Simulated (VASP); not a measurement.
# CdS: electron bands

Hawleyite (CdS) in the cubic space group F4̄3m, with a = 5.985 Å. These bands were taken from an LDA calculation by VASP (7 × 7 × 7 k-points). Zero is the top of the valence band.

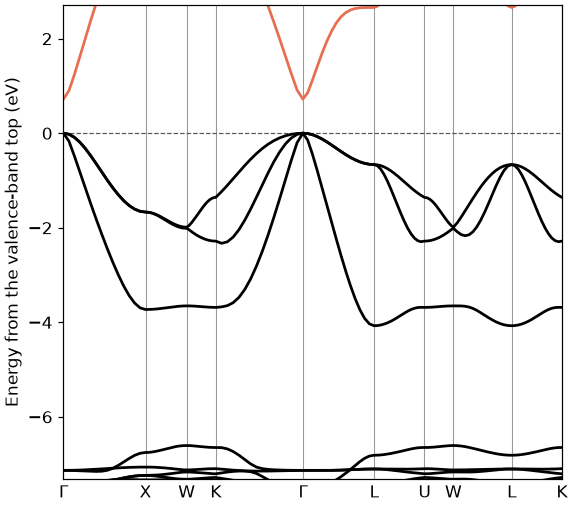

Both band edges lie at Γ on this path. The smallest gap on the path, 0.72 eV, is a vertical one to within 0.01 eV. The uppermost set of filled bands, three in number, spans 4.1 eV on these lines. LDA as a rule gives too small a gap, so the measured one is probably larger. The run leaves out spin–orbit coupling, which splits some of these bands by up to a few tenths of an eV.

Measured cost: 23 s on 2 MPI ranks of AMD EPYC 9R45 (Zen 5), shared host (VASP, SCF and bands, LDA, CdS, 2 atoms, k-mesh 7×7×7, cutoff 400 eV).
